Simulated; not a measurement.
# Relaxation around a Be vacancy in Be₂C

A Be vacancy in Be₂C, a crystal with space group Fm3̄m: neutral, in a supercell of 80 atoms whose total spin moment was set to 2 μB. The atoms were relaxed with PBE.

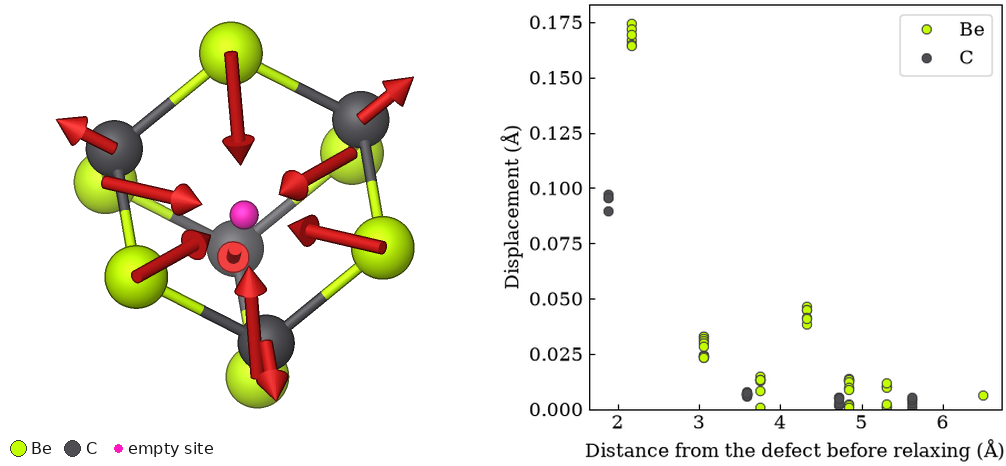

Left: the surroundings of the defect before relaxing, with arrows 9 times as long as the displacements. Right: how far each atom moves.

The nearest neighbours of the empty site are four C. Their distance from it grows from 1.87 to 1.97 Å on average. Six Be from farther out come as near as that, 1.99–2.00 Å away. The largest displacement is 0.17 Å; beyond 4.6 Å, half the shortest distance between a defect and its periodic image, no atom moves by more than 0.02 Å.

Run time: 1.8 min on 2 threads of Arm Neoverse V2, shared host (relaxation of atoms, PBE, spin-polarised, Be53C27, 80 atoms, k-mesh 1×1×1, cutoff 420 eV).
